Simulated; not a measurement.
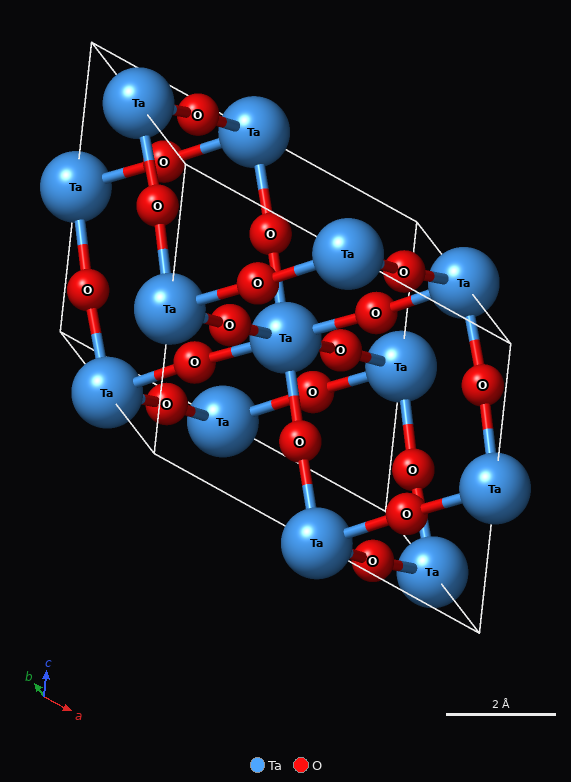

Figure 1. The input geometry (ball-and-stick view of the cell of the calculation, seen slightly off an axis). An atom can appear more than once, as a periodic image. Near neighbours in the periodic cell (some may lie outside the picture): Ta has 6 O at 1.98 Å; O has 2 Ta at 1.98 Å.

TaO$_{3}$: single-point calculation (part 1 of 2)

The run: single-point calculation of TaO$_{3}$ (16 atoms in the cell). Method and program: DFT r2SCAN, scalar-relativistic, plane waves, PAW, spin-polarised.

The structure derives from a Materials Project entry. It belongs to a series of runs on one base structure; here: structure listed in a database for this formula (Im-3, No. 204).

**Input**
```yaml
crystal:
  lattice:
    - [-3.954877, 3.954877, 3.954877]
    - [3.954877, -3.954877, 3.954877]
    - [3.954877, 3.954877, -3.954877]
  atoms:
    - { symbol: Ta, position: [0.5, 0.0, 0.0], spin: 1.0 }
    - { symbol: Ta, position: [0.0, 0.5, 0.0], spin: 1.0 }
    - { symbol: Ta, position: [0.5, 0.5, 0.5], spin: 1.0 }
    - { symbol: Ta, position: [0.0, 0.0, 0.5], spin: 1.0 }
    - { symbol: O, position: [0.988385, 0.744303, 0.244082] }
    - { symbol: O, position: [0.255697, 0.755918, 0.011615] }
    - { symbol: O, position: [0.499779, 0.255697, 0.244082] }
    - { symbol: O, position: [0.755918, 0.011615, 0.255697] }
    - { symbol: O, position: [0.744303, 0.755918, 0.500221] }
    - { symbol: O, position: [0.244082, 0.499779, 0.255697] }
    - { symbol: O, position: [0.755918, 0.500221, 0.744303] }
    - { symbol: O, position: [0.255697, 0.244082, 0.499779] }
    - { symbol: O, position: [0.244082, 0.988385, 0.744303] }
    - { symbol: O, position: [0.500221, 0.744303, 0.755918] }
    - { symbol: O, position: [0.744303, 0.244082, 0.988385] }
    - { symbol: O, position: [0.011615, 0.255697, 0.755918] }
basis:
  ecutwfc: 500
kpoints:
  mp_grid: { grid: [4, 4, 4] }
hamiltonian:
  xc: r2scan
scf:
  occupations: { method: gaussian, width: 0.1 }
  lower_state_search: "off"
output:
  forces: true
  stress: true
  eigenvalues: true
  populations: true
magnetization:
  spin_polarized: true
```

Machine: 1 thread of Arm Neoverse V2, 24 GiB of memory available, shared host.

Launched with:
```bash
dft run input.yaml --threads 1 --pin off --max-ram 3072MiB --backend cpu --events-out ev --progress --plain --runs-dir out
```

**What the program printed**
```
Engine: dft, aarch64-unknown-linux-gnu
Pseudopotentials: kind: paw
Pseudopotential: Ta, paw, valence charge 13, recommended cutoff 500 eV (meta_gga), Ta.paw
Pseudopotential: O, paw, valence charge 6, recommended cutoff 500 eV (meta_gga), O.paw
Functional definition: r2SCAN
  parameter k0 = 0.174
  parameter k1 = 0.065
  parameter a1 = 4.9479
  exchange = r2scan_x(k0 = k0, k1 = k1, a1 = a1)
  correlation = r2scan_c
Crystal: 16 atoms, lattice volume = 247.434 Å³
Basis set: ecut = 500 eV, 6339 PW (Γ), exchange–correlation on 200×200×200 points (64 copies of the dense FFT grid, shifted against one another)
Bands: 80, of which v1, the nominal top of the filled ones, is band 62 counted from 1 (61 counted from 0)
Symmetry: 24 space group operations
Space group: Im-3 (ITA 204), of the structure as read, at distance tolerance 6.3e-5 Å
Magnetic group: BNS 204.30 (UNI 1532), of the structure as read, at distance tolerance 6.3e-5 Å
k-points: 8 of 64
Non-local potential: Ta, projectors of the file, l = 0: 3, l = 1: 2, l = 2: 2, l = 3: 1
Non-local potential: O, projectors of the file, l = 0: 2, l = 1: 2, l = 2: 1
PAW form: soft (Blöchl's): semilocal exchange-correlation on the pseudo side does not see the compensation charge
PAW frozen core: Ta, regenerated for the run's functional (the file was generated under x = pbe(κ = 0.804, μ = 0.2195149727645171), c = pbe(β = 0.06672455060314922))
PAW frozen core: O, regenerated for the run's functional (the file was generated under x = pbe(κ = 0.804, μ = 0.2195149727645171), c = pbe(β = 0.06672455060314922))
PAW one-centre angular grid: Ta, 590 points (default); XC on 160 Gauss nodes
PAW one-centre angular grid: O, 302 points (default); XC on 160 Gauss nodes
Initial density: superposition of atomic densities (chi_scale 0.1, normalization cell, long waves kept (reshape's long-wave potential 0.00 eV rms))
Starting moments: Σ|m| = 4 μB on 4 of 16 sites
Initial wavefunctions: pseudopotential atomic-orbital guess
Functional: x = r2scan, c = r2scan; τ floored in thin density (d = 2e-4 eV/Å³)
SCF iter   1: F=-46605.323115 eV  HF=-46606.597221 eV  |F-HF|=1.27e0  |Δ(HF+E_count)|=         —  Δρ=4.20e-2 (↑3.36e-2 ↓4.20e-2)  dr2=6.31e0  dr2_τ=4.42e-1  dr2_m=1.28e0  M=0.195 μB ∫|m|=0.573 μB  β_m=0.30  ethr=3.10e-3  ⟨swp⟩=5.0  Hψ=4953  notcnv=0  defer=13
preconditioner: auto → Kerker (q_TF=auto, 2.432 Å⁻¹)  [metal: Δε(μ)=0.048 eV  Ē_g=12.190 eV  σ=0.100 eV  W_gap=0.26  n_scr=54 (ndim 8)  ℏωp=22.6 eV  f_vac=0.132  D(μ)=11.50/eV (n_scr^D=86)]
spin=Collinear: Kerker preconditioning applied to the charge; magnetization (m = ρ↑ − ρ↓) channel mixes plain (no charge-response kernel on spin).
SCF iter   2: F=-46606.424663 eV  HF=-46606.547845 eV  |F-HF|=1.23e-1  |Δ(HF+E_count)|=   4.94e-2  Δρ=3.08e-2 (↑2.33e-2 ↓3.08e-2)  dr2=3.11e0  dr2_τ=5.60e-2  dr2_m=6.54e-1  M=0.046 μB ∫|m|=0.611 μB  β_m=0.30  ethr=3.10e-3  ⟨swp⟩=2.0  Hψ=1685  notcnv=0  defer=124  κ⁻¹=1.0e0(r=1)
SCF iter   3: F=-46606.809079 eV  HF=-46606.736510 eV  |F-HF|=7.26e-2  |Δ(HF+E_count)|=   1.89e-1  Δρ=1.81e-2 (↑1.29e-2 ↓1.81e-2)  dr2=8.10e-1  dr2_τ=2.04e-2  dr2_m=3.36e-1  M=-0.044 μB ∫|m|=0.564 μB  β_m=0.30  ethr=2.51e-3  ⟨swp⟩=2.7  Hψ=2047  notcnv=0  defer=124  κ⁻¹=2.8e-2(r=2)
SCF iter   4: F=-46606.942438 eV  HF=-46606.795800 eV  |F-HF|=1.47e-1  |Δ(HF+E_count)|=   5.93e-2  Δρ=9.51e-3 (↑9.44e-3 ↓9.51e-3)  dr2=1.26e-1  dr2_τ=6.29e-3  dr2_m=1.76e-1  M=-0.121 μB ∫|m|=0.501 μB  β_m=0.30  ethr=6.54e-4  ⟨swp⟩=2.1  Hψ=1862  notcnv=0  defer=124  κ⁻¹=9.9e-4(r=3)
SCF iter   5: F=-46606.938532 eV  HF=-46606.896013 eV  |F-HF|=4.25e-2  |Δ(HF+E_count)|=   1.00e-1  Δρ=6.86e-3 (↑6.86e-3 ↓6.70e-3)  dr2=6.91e-2  dr2_τ=2.21e-3  dr2_m=9.19e-2  M=-0.189 μB ∫|m|=0.488 μB  β_m=0.30  ethr=1.02e-4  ⟨swp⟩=2.6  Hψ=2234  notcnv=0  defer=124  κ⁻¹=1.7e-4(r=4)
SCF iter   6: F=-46606.963388 eV  HF=-46606.919852 eV  |F-HF|=4.35e-2  |Δ(HF+E_count)|=   2.38e-2  Δρ=4.78e-3 (↑4.74e-3 ↓4.78e-3)  dr2=6.08e-3  dr2_τ=1.13e-3  dr2_m=4.82e-2  M=-0.244 μB ∫|m|=0.488 μB  β_m=0.30  ethr=5.57e-5  ⟨swp⟩=2.0  Hψ=1970  notcnv=0  defer=124  κ⁻¹=3.6e-5(r=5)
SCF iter   7: F=-46606.965559 eV  HF=-46606.946505 eV  |F-HF|=1.91e-2  |Δ(HF+E_count)|=   2.67e-2  Δρ=3.44e-3 (↑3.32e-3 ↓3.44e-3)  dr2=1.50e-3  dr2_τ=3.10e-4  dr2_m=2.57e-2  M=-0.294 μB ∫|m|=0.499 μB  β_m=0.30  ethr=4.91e-6  ⟨swp⟩=2.3  Hψ=1936  notcnv=0  defer=124  κ⁻¹=9.8e-6(r=6)
SCF iter   8: F=-46606.967030 eV  HF=-46606.956754 eV  |F-HF|=1.03e-2  |Δ(HF+E_count)|=   1.02e-2  Δρ=2.49e-3 (↑2.49e-3 ↓2.49e-3)  dr2=1.41e-4  dr2_τ=1.68e-4  dr2_m=1.40e-2  M=-0.337 μB ∫|m|=0.515 μB  β_m=0.30  ethr=1.21e-6  ⟨swp⟩=2.0  Hψ=1960  notcnv=0  defer=124
Mixer restart at iter 8: flushing history
spin-set hold released at iteration 8 (site moments contracting): the magnetisation degrees of freedom join the quasi-Newton model from the next iteration; the mixer history was flushed
SCF iter   9: F=-46606.967887 eV  HF=-46606.961942 eV  |F-HF|=5.95e-3  |Δ(HF+E_count)|=   5.19e-3  Δρ=1.87e-3 (↑1.87e-3 ↓1.87e-3)  dr2=8.30e-5  dr2_τ=9.49e-5  dr2_m=7.92e-3  M=-0.378 μB ∫|m|=0.536 μB  β_m=1.02  ethr=1.14e-7  ⟨swp⟩=2.4  Hψ=2364  notcnv=0  defer=124  κ⁻¹=1.0e0(r=1)
SCF iter  10: F=-46606.970335 eV  HF=-46606.969358 eV  |F-HF|=9.77e-4  |Δ(HF+E_count)|=   7.42e-3  Δρ=5.78e-4 (↑5.28e-4 ↓5.78e-4)  dr2=2.39e-5  dr2_τ=5.55e-5  dr2_m=6.90e-4  M=-0.550 μB ∫|m|=0.673 μB  β_m=1.20  ethr=6.70e-8  ⟨swp⟩=3.6  Hψ=2864  notcnv=0  defer=124  κ⁻¹=3.4e-3(r=2)
SCF iter  11: F=-46606.972281 eV  HF=-46606.970438 eV  |F-HF|=1.84e-3  |Δ(HF+E_count)|=   1.08e-3  Δρ=4.55e-4 (↑4.49e-4 ↓4.55e-4)  dr2=6.15e-6  dr2_τ=4.75e-5  dr2_m=4.62e-4  M=-0.677 μB ∫|m|=0.834 μB  β_m=1.20  ethr=1.93e-8  ⟨swp⟩=3.7  Hψ=2892  notcnv=0  defer=124  κ⁻¹=1.3e-3(r=3)
SCF iter  12: F=-46606.987458 eV  HF=-46606.977947 eV  |F-HF|=9.51e-3  |Δ(HF+E_count)|=   7.51e-3  Δρ=1.45e-3 (↑1.43e-3 ↓1.45e-3)  dr2=1.13e-5  dr2_τ=3.80e-4  dr2_m=4.70e-3  M=-1.271 μB ∫|m|=1.535 μB  β_m=1.20  ethr=4.96e-9  ⟨swp⟩=4.9  Hψ=3736  notcnv=0  defer=124  κ⁻¹=1.1e-3(r=4)
SCF iter  13: F=-46606.971008 eV  HF=-46606.969800 eV  |F-HF|=1.21e-3  |Δ(HF+E_count)|=   8.15e-3  Δρ=5.20e-4 (↑5.08e-4 ↓5.20e-4)  dr2=7.75e-6  dr2_τ=4.63e-5  dr2_m=5.98e-4  M=-0.593 μB ∫|m|=0.729 μB  β_m=1.20  ethr=4.96e-9  ⟨swp⟩=5.8  Hψ=4428  notcnv=0  defer=124  κ⁻¹=1.9e-4(r=5)
SCF iter  14: F=-46606.969737 eV  HF=-46606.968845 eV  |F-HF|=8.93e-4  |Δ(HF+E_count)|=   9.56e-4  Δρ=5.56e-4 (↑5.40e-4 ↓5.56e-4)  dr2=8.39e-6  dr2_τ=5.30e-5  dr2_m=6.80e-4  M=-0.508 μB ∫|m|=0.620 μB  β_m=1.20  ethr=4.96e-9  ⟨swp⟩=3.9  Hψ=2986  notcnv=0  defer=124  κ⁻¹=6.9e-6(r=6)
SCF iter  15: F=-46606.983676 eV  HF=-46606.977838 eV  |F-HF|=5.84e-3  |Δ(HF+E_count)|=   8.99e-3  Δρ=1.35e-3 (↑1.28e-3 ↓1.35e-3)  dr2=1.34e-5  dr2_τ=3.04e-4  dr2_m=3.93e-3  M=-1.161 μB ∫|m|=1.414 μB  β_m=1.20  ethr=4.96e-9  ⟨swp⟩=6.1  Hψ=4368  notcnv=0  defer=124  κ⁻¹=5.8e-6(r=7)
SCF iter  16: F=-46606.965481 eV  HF=-46606.965463 eV  |F-HF|=1.76e-5  |Δ(HF+E_count)|=   1.24e-2  Δρ=1.15e-4 (↑6.60e-5 ↓1.15e-4)  dr2=4.64e-6  dr2_τ=1.72e-6  dr2_m=1.81e-5  M=-0.056 μB ∫|m|=0.065 μB  β_m=1.20  ethr=4.96e-9  ⟨swp⟩=5.0  Hψ=4459  notcnv=0  defer=124  κ⁻¹=4.7e-6(r=8)
SCF iter  17: F=-46606.965459 eV  HF=-46606.965444 eV  |F-HF|=1.55e-5  |Δ(HF+E_count)|=   1.99e-5  Δρ=7.15e-5 (↑4.09e-5 ↓7.15e-5)  dr2=1.97e-6  dr2_τ=5.79e-7  dr2_m=6.80e-6  M=-0.042 μB ∫|m|=0.049 μB  β_m=1.20  ethr=3.74e-9  ⟨swp⟩=2.0  Hψ=2086  notcnv=0  defer=124  κ⁻¹=4.5e-6(r=8)
SCF iter  18: F=-46606.965567 eV  HF=-46606.965521 eV  |F-HF|=4.63e-5  |Δ(HF+E_count)|=   7.76e-5  Δρ=1.38e-4 (↑1.27e-4 ↓1.38e-4)  dr2=4.69e-7  dr2_τ=3.05e-6  dr2_m=3.94e-5  M=-0.087 μB ∫|m|=0.102 μB  β_m=1.20  ethr=1.59e-9  ⟨swp⟩=3.7  Hψ=2862  notcnv=0  defer=124  κ⁻¹=4.6e-6(r=8)
SCF iter  19: F=-46606.965450 eV  HF=-46606.965444 eV  |F-HF|=6.00e-6  |Δ(HF+E_count)|=   7.75e-5  Δρ=6.24e-5 (↑6.24e-5 ↓5.71e-5)  dr2=9.20e-8  dr2_τ=6.27e-7  dr2_m=8.09e-6  M=0.034 μB ∫|m|=0.040 μB  β_m=1.20  ethr=8.06e-11  ⟨swp⟩=9.9  Hψ=7750  notcnv=0  κ⁻¹=5.9e-7(r=8)
SCF iter  20: F=-46606.965441 eV  HF=-46606.965436 eV  |F-HF|=4.71e-6  |Δ(HF+E_count)|=   7.31e-6  Δρ=4.30e-5 (↑4.30e-5 ↓3.87e-5)  dr2=4.09e-8  dr2_τ=2.91e-7  dr2_m=3.78e-6  M=-0.026 μB ∫|m|=0.032 μB  β_m=1.20  ethr=7.42e-11  ⟨swp⟩=8.0  Hψ=6376  notcnv=0  κ⁻¹=5.4e-7(r=8)
SCF iter  21: F=-46606.965428 eV  HF=-46606.965428 eV  |F-HF|=2.75e-7  |Δ(HF+E_count)|=   8.55e-6  Δρ=3.32e-6 (↑3.32e-6 ↓3.32e-6)  dr2=6.02e-9  dr2_τ=1.90e-9  dr2_m=2.31e-8  M=-0.004 μB ∫|m|=0.004 μB  β_m=1.20  ethr=3.30e-11  ⟨swp⟩=6.6  Hψ=5622  notcnv=0  κ⁻¹=3.0e-7(r=8)
SCF iter  22: F=-46606.965429 eV  HF=-46606.965428 eV  |F-HF|=3.40e-7  |Δ(HF+E_count)|=   6.82e-7  Δρ=1.10e-5 (↑1.09e-5 ↓1.10e-5)  dr2=1.40e-9  dr2_τ=2.09e-8  dr2_m=2.72e-7  M=-0.007 μB ∫|m|=0.009 μB  β_m=1.20  ethr=4.86e-12  ⟨swp⟩=4.8  Hψ=4311  notcnv=0  κ⁻¹=7.0e-8(r=8)
iter 23 did not close the SCF: its close was put off for a magnetic moment that had not settled (scf_convergence_deferred on its scf_iter line)
SCF iter  23: F=-46606.965428 eV  HF=-46606.965428 eV  |F-HF|=1.97e-8  |Δ(HF+E_count)|=   6.03e-7  Δρ=3.48e-6 (↑3.08e-6 ↓3.48e-6)  dr2=9.35e-10  dr2_τ=1.91e-9  dr2_m=2.42e-8  M=-0.002 μB ∫|m|=0.002 μB  β_m=1.20  ethr=1.13e-12  ⟨swp⟩=4.5  Hψ=4068  notcnv=0  κ⁻¹=3.5e-8(r=8)
iter 24 did not close the SCF: its close was put off for a magnetic moment that had not settled (scf_convergence_deferred on its scf_iter line)
SCF iter  24: F=-46606.965428 eV  HF=-46606.965428 eV  |F-HF|=9.21e-9  |Δ(HF+E_count)|=   3.39e-8  Δρ=2.89e-6 (↑2.89e-6 ↓2.39e-6)  dr2=7.81e-10  dr2_τ=1.22e-9  dr2_m=1.57e-8  M=-0.001 μB ∫|m|=0.001 μB  β_m=1.20  ethr=1.00e-12  ⟨swp⟩=1.0  Hψ=4219  notcnv=0  κ⁻¹=1.3e-7(r=8)
SCF iter  25: F=-46606.965428 eV  HF=-46606.965428 eV  |F-HF|=1.00e-9  |Δ(HF+E_count)|=   1.18e-8  Δρ=1.52e-7 (↑1.52e-7 ↓1.47e-7)  dr2=1.28e-10  dr2_τ=3.22e-12  dr2_m=3.38e-11  M=0.000 μB ∫|m|=0.000 μB  ethr=1.00e-12  ⟨swp⟩=1.0  Hψ=4164  notcnv=0
the SCF closed 21.87 meV above the free energy of iteration 12 of the SCF that came to this state, or of a state that it met there and left: the closed state is not the lowest of this functional
WARN: the starting moments were not kept: the SCF closed with an absolute magnetisation of 2.1e-4 μB, where they sum to 4 μB in size (4 sites). That is at most 0.1 of that sum. Measured as dr2_m measures the in/out step, that magnetisation stands 4.3e-9 eV from none, at or under the dr2_threshold of 1.0e-7 eV: it is no larger than a step whose dr2_m would equal this threshold. The system may hold no moment; this SCF shows only that its start led to no more than that. To try another start: raise the starting moments (crystal.atoms[].spin, magnetization.per_species, magnetization.initial_magnetization, or on a non-collinear deck that types none of these the spinor_matrix: blocks that start its atoms; where the total moment is fixed, keep their sum and leave initial_magnetization as it is; typed ones take the place of any that the run laid by itself, positive ones on a crystal's lanthanoids without a Hubbard term where scf.initial_density.shell_occupations: [] is typed) or, if the notice of its spin-set hold's release reads "site moments contracting" or "site moments show no strong build", lengthen the hold (scf.mixing.spin_hold: { on: { confirm: 4 } }). Each may lead to a state that holds a moment. A second SCF, from the converged charge density, with the starting moments and any scf.initial_density.shell_occupations laid on it anew, would have followed, and was not run: the deck does not ask for one (magnetization.retry_lost_moments is false, the default). To let it run, set magnetization.retry_lost_moments: true and run the deck again, where that key's refused combinations let it; where memory then withholds it, that run's warning says so.
SCF 1 converged in 25 iterations: F = -46606.965428 eV  dr2 = 1.28e-10
  greatest PAW one-centre occupation: 0.998 electrons in one spin orbital (limit 2), on the Ta atom at site 0 (counted from 0), in its partial waves of l = 0
```
